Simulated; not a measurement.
**BGaH₆Si: reading failed and doubtful runs**

Aim: try 3 inputs for BGaH₆Si as typed, read how each ends, and find what has to change.

Program: an electronic-structure code, Gaussian basis. Level of theory: the settings change from run to run. These are calculated values, not measurements.

### 1 The relaxed structure

An earlier PBE0-D4 in a triple-zeta def2 set relaxation fixed the geometry.

SMILES `[SiH3][BH][GaH2]`, 9 atoms, charge 0, spin multiplicity 1.

Atoms are counted from 1 here; the program's logs count them from 0.

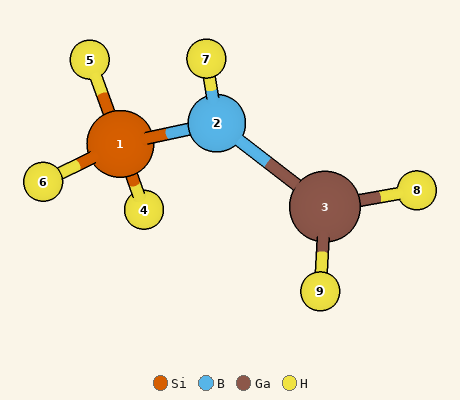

The structure; silicon orange, boron blue, gallium brown, hydrogen yellow; atoms are numbered from 1 in the order of the file.

Coordinates:

```
atom    x (Å)    y (Å)    z (Å)
 Si1  -0.7053   1.0192  -1.0101
  B2   0.7841   0.0228  -0.1053
 Ga3   0.5145  -1.4075   1.3481
  H4  -2.0521   0.4035  -0.8537
  H5  -0.4620   1.2394  -2.4634
  H6  -0.7404   2.3542  -0.3377
  H7   1.8920   0.3481  -0.4325
  H8   0.4051  -2.9358   0.9823
  H9   0.3642  -1.0440   2.8724
```

### 2 Try 1

The input, in.yaml:

```yaml
crystal:
  periodic: [false, false, false]
  atoms:
    - {symbol: Si, position_ang: [-0.705340, 1.019243, -1.010132]}
    - {symbol: B, position_ang: [0.784074, 0.022783, -0.105306]}
    - {symbol: Ga, position_ang: [0.514507, -1.407457, 1.348081]}
    - {symbol: H, position_ang: [-2.052139, 0.403535, -0.853669]}
    - {symbol: H, position_ang: [-0.461999, 1.239432, -2.463413]}
    - {symbol: H, position_ang: [-0.740381, 2.354231, -0.337723]}
    - {symbol: H, position_ang: [1.891969, 0.348079, -0.432482]}
    - {symbol: H, position_ang: [0.405120, -2.935828, 0.982271]}
    - {symbol: H, position_ang: [0.364188, -1.044019, 2.872372]}
basis:
  gaussian: {orbitals: cc-pVTZ-DK, final_grid: {core_spheres: 1, valence_spheres: 1, degree: 5}}
hamiltonian: {xc: {name: r2SCAN}}
output: {forces: true}
```

The run is started by

```
dft run in.yaml --threads 2 --pin off --events-out ev --progress --plain --max-ram 4352MiB
```

Output:

```text
Functional definition: r2SCAN
  name "r2SCAN"
  cite "Furness, Kaplan, Ning, Perdew & Sun, J. Phys. Chem. Lett. 11, 8208 (2020) doi:10.1021/acs.jpclett.0c02405"
  cite "Furness, Kaplan, Ning, Perdew & Sun, J. Phys. Chem. Lett. 11, 9248 (2020) doi:10.1021/acs.jpclett.0c03077"
  parent r2scan
  parameter k0 = 0.174
  parameter k1 = 0.065
  parameter a1 = 4.9479
  exchange = r2scan_x(k0 = k0, k1 = k1, a1 = a1)
  correlation = r2scan_c
1212 factors; their error is unknown
mean field evaluation 1: about -61558.5862 eV, gradient 3.1e1 eV
mean field evaluation 2: about -61558.0036 eV, gradient 3.7e1 eV
mean field evaluation 4: about -61560.8794 eV, gradient 9.6e-1 eV
mean field evaluation 8: about -61533.6706 eV, gradient 1.5e2 eV
mean field evaluation 16: about -61563.5575 eV, gradient 1.0e0 eV
mean field evaluation 32: about -61563.5036 eV, gradient 9.5e-3 eV
a density is far from that of the atoms, so the factors are made again for it
1231 factors; integrals over basis functions are off by at most 9.8e-4 eV
mean field -61563.50303844 eV, -2262.4170074214 hartree, gradient 1.6e-5 eV, S^2 0.000000; 0 other end points of the search recorded, 0 dependent functions left out
the calculation of the forces begins
reference -61563.50313573 eV, -2262.4170109969 hartree; 28, 28 occupied and 163, 163 virtual orbitals, 1231 factors
Total energy: -61563.50313573 eV, -2262.4170109969 hartree
Relativity: scalar
Atom 0 at    -0.705340     1.019243    -1.010132 Å, force    -0.688584    -0.434751    -5.338007 eV/Å
Atom 1 at     0.784074     0.022783    -0.105306 Å, force    -3.547265     7.644665    -6.829690 eV/Å
Atom 2 at     0.514507    -1.407457     1.348081 Å, force    -0.038759    -4.875046     5.240429 eV/Å
Atom 3 at    -2.052139     0.403535    -0.853669 Å, force     3.212055     3.724177     0.219472 eV/Å
Atom 4 at    -0.461999     1.239432    -2.463413 Å, force     1.302470    -1.963113     7.365831 eV/Å
Atom 5 at    -0.740381     2.354231    -0.337723 Å, force     0.371621    -4.430144    -0.213673 eV/Å
Atom 6 at     1.891969     0.348079    -0.432482 Å, force    -2.108971    -0.803310     0.934526 eV/Å
Atom 7 at     0.405120    -2.935828     0.982271 Å, force     0.776944     1.435931     0.207222 eV/Å
Atom 8 at     0.364188    -1.044019     2.872372 Å, force     0.720488    -0.298409    -1.586111 eV/Å
Dipole moment:     0.054247     0.009764    -0.026319 e Å
```

It took 3.2 s on 2 threads of AMD EPYC 9R45, shared host; peak memory 0.4 GiB.

**Diagnosis.** The run converged, but a converged run isn't a right one. The integration grid is far too coarse. Its energy carries the error of the grid. To mend it, drop final_grid and take the default grid.

### 3 Try 2

The input, in.yaml:

```yaml
crystal:
  periodic: [false, false, false]
  atoms:
    - {symbol: Si, position_ang: [-0.423204, 0.611546, -0.707093]}
    - {symbol: B, position_ang: [0.470444, 0.013670, -0.063183]}
    - {symbol: Ga, position_ang: [0.308704, -0.985220, 0.808849]}
    - {symbol: H, position_ang: [-1.436497, 0.282475, -0.597568]}
    - {symbol: H, position_ang: [-0.323399, 0.867603, -1.724389]}
    - {symbol: H, position_ang: [-0.518266, 1.647962, -0.202634]}
    - {symbol: H, position_ang: [1.135181, 0.243656, -0.302737]}
    - {symbol: H, position_ang: [0.243072, -1.761497, 0.589362]}
    - {symbol: H, position_ang: [0.254932, -0.730813, 1.723423]}
basis:
  gaussian: {orbitals: cc-pVDZ}
hamiltonian: {xc: {name: B2PLYP}}
accuracy: high
scf: {lower_state_search: light}
```

Launched as before.

Output:

```text
Functional definition: B2PLYP
  name "B2PLYP"
  cite "Grimme, J. Chem. Phys. 124, 034108 (2006) doi:10.1063/1.2148954"
  cite "Becke, Phys. Rev. A 38, 3098 (1988) doi:10.1103/PhysRevA.38.3098"
  cite "Lee, Yang & Parr, Phys. Rev. B 37, 785 (1988) doi:10.1103/PhysRevB.37.785"
  parameter a = 0.53
  parameter c = 0.27
  exchange = (1 - a)*b88_x + a*exact_x
  correlation = (1 - c)*lyp_c + c*(mp2_os + mp2_ss)
2056 factors; integrals over basis functions are off by at most 4.5e-9 eV
mean field evaluation 1: about -60936.1908 eV, gradient 6.4e1 eV
mean field evaluation 2: about -60936.7274 eV, gradient 6.3e1 eV
mean field evaluation 4: about -60947.2293 eV, gradient 4.4e0 eV
mean field evaluation 8: about -60947.3704 eV, gradient 3.9e-1 eV
mean field evaluation 16: about -60947.3718 eV, gradient 8.8e-4 eV
mean field -60947.37175588 eV, -2239.7746004162 hartree, gradient 7.0e-8 eV, S^2 0.000000; 0 other end points of the search recorded, 0 dependent functions left out
15 core orbitals not correlated: weight in the atoms' cores, before any rotation towards them, 0.999 or more for the frozen orbitals, at most 0.001 for the correlated occupied ones
reference -60947.37178071 eV, -2239.7746013287 hartree; 13, 13 occupied and 61, 61 virtual orbitals, 2056 factors
second order -12.33154391 eV of doubles, -0.00000000 eV of singles
Total energy: -60950.70129756 eV, -2239.8969588163 hartree
```

Wall time 3 s (2 threads of AMD EPYC 9R45, shared host); peak memory 0.35 GiB.

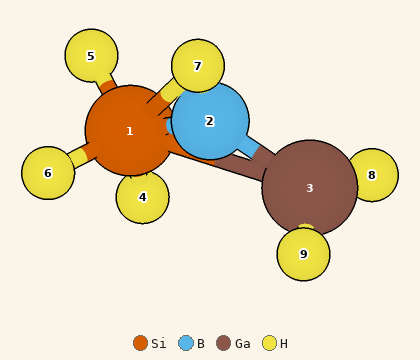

The geometry of this input.

**Diagnosis.** It ended without an error, which proves nothing about the input. The geometry is squeezed well below its size. The shortest distance is 0.74 Å (B2–H7), against 1.20 Å in the relaxed molecule. Its energy is no property of the relaxed molecule. To mend it, use the relaxed coordinates.

### 4 Try 3

The input, in.yaml:

```yaml
crystal:
  periodic: [false, false, false]
  atoms:
    - {symbol: Si, position_ang: [-0.705340, 1.019243, -1.010132]}
    - {symbol: B, position_ang: [0.784074, 0.022783, -0.105306]}
    - {symbol: Ga, position_ang: [0.514507, -1.407457, 1.348081]}
    - {symbol: H, position_ang: [-2.052139, 0.403535, -0.853669]}
    - {symbol: H, position_ang: [-0.461999, 1.239432, -2.463413]}
    - {symbol: H, position_ang: [-0.740381, 2.354231, -0.337723]}
    - {symbol: H, position_ang: [1.891969, 0.348079, -0.432482]}
    - {symbol: H, position_ang: [0.405120, -2.935828, 0.982271]}
    - {symbol: H, position_ang: [0.364188, -1.044019, 2.872372]}
basis:
  gaussian: {orbitals: x2c-TZVPPall}
magnetization: {spin_polarized: true, initial_magnetization: 8}
hamiltonian: {xc: {name: B2PLYP}}
scf: {lower_state_search: light}
output: {forces: true}
```

Launched as before.

Output:

```text
Functional definition: B2PLYP
  name "B2PLYP"
  cite "Grimme, J. Chem. Phys. 124, 034108 (2006) doi:10.1063/1.2148954"
  cite "Becke, Phys. Rev. A 38, 3098 (1988) doi:10.1103/PhysRevA.38.3098"
  cite "Lee, Yang & Parr, Phys. Rev. B 37, 785 (1988) doi:10.1103/PhysRevB.37.785"
  parameter a = 0.53
  parameter c = 0.27
  exchange = (1 - a)*b88_x + a*exact_x
  correlation = (1 - c)*lyp_c + c*(mp2_os + mp2_ss)
1208 factors; integrals over basis functions are off by at most 1.1e-3 eV
mean field evaluation 1: about -61518.3980 eV, gradient 1.7e1 eV
mean field evaluation 2: about -61518.6348 eV, gradient 1.7e1 eV
mean field evaluation 4: about -61520.9498 eV, gradient 2.3e0 eV
mean field evaluation 8: about -61521.0969 eV, gradient 6.9e-1 eV
mean field evaluation 16: about -61521.1527 eV, gradient 1.7e-1 eV
mean field evaluation 32: about -61521.2836 eV, gradient 2.6e-3 eV
mean field evaluation 64: about -61521.1666 eV, gradient 1.2e0 eV
a density is far from that of the atoms, so the factors are made again for it
1238 factors; integrals over basis functions are off by at most 1.1e-3 eV
mean field evaluation 96: about -61521.1595 eV, gradient 1.6e-1 eV
mean field evaluation 128: about -61520.9281 eV, gradient 3.4e0 eV
mean field -61521.28363191 eV, -2260.8654728489 hartree, gradient 2.8e-6 eV, S^2 20.021815; 7 other end points of the search recorded, 0 dependent functions left out
15 core orbitals not correlated: weight in the atoms' cores, before any rotation towards them, 1.000 or more for the frozen orbitals, at most 0.000 for the correlated occupied ones
reference -61521.28383390 eV, -2260.8654802719 hartree; 17, 9 occupied and 173, 181 virtual orbitals, 1238 factors
second order -15.18824309 eV of doubles, -0.00000000 eV of singles
the calculation of the forces begins
Total energy: -61525.38465954 eV, -2261.0161828344 hartree
Relativity: scalar
Atom 0 at    -0.705340     1.019243    -1.010132 Å, force    -1.813324    -1.837539    -2.055232 eV/Å
Atom 1 at     0.784074     0.022783    -0.105306 Å, force     1.052267     1.259276    -0.904431 eV/Å
Atom 2 at     0.514507    -1.407457     1.348081 Å, force    -0.155300     0.184896    -0.137950 eV/Å
Atom 3 at    -2.052139     0.403535    -0.853669 Å, force     0.301469    -0.114238     0.516777 eV/Å
Atom 4 at    -0.461999     1.239432    -2.463413 Å, force     0.466319    -0.143323    -2.164963 eV/Å
Atom 5 at    -0.740381     2.354231    -0.337723 Å, force     0.199562     2.920764     2.461831 eV/Å
Atom 6 at     1.891969     0.348079    -0.432482 Å, force     0.283931     0.427587    -0.291137 eV/Å
Atom 7 at     0.405120    -2.935828     0.982271 Å, force    -0.107160    -3.136134    -0.434376 eV/Å
Atom 8 at     0.364188    -1.044019     2.872372 Å, force    -0.227765     0.438711     3.009481 eV/Å
Dipole moment:     0.012796     0.200491    -0.093878 e Å
```

Wall time 32 s (2 threads of AMD EPYC 9R45, shared host); peak memory 1 GiB.

Diagnosis: It ended without an error, which proves nothing about the input. The spin is set far too high for this molecule. It asks for 8 unpaired electrons; the ground state has 0. Its energy belongs to an excited spin state, not the ground state. Fix: set initial_magnetization back to that of the ground state.

### 5 Summary

```
try                level      ended                                           cause   time
  1    r2SCAN/cc-pVTZ-DK  converged          the integration grid is far too coarse  3.2 s
  2       B2PLYP/cc-pVDZ  converged    the geometry is squeezed well below its size    3 s
  3  B2PLYP/x2c-TZVPPall  converged  the spin is set far too high for this molecule   32 s
```

In words: 3 converged. The dangerous case is the input that converges on a wrong geometry, charge, spin, basis or grid: often only a look at the input shows it.
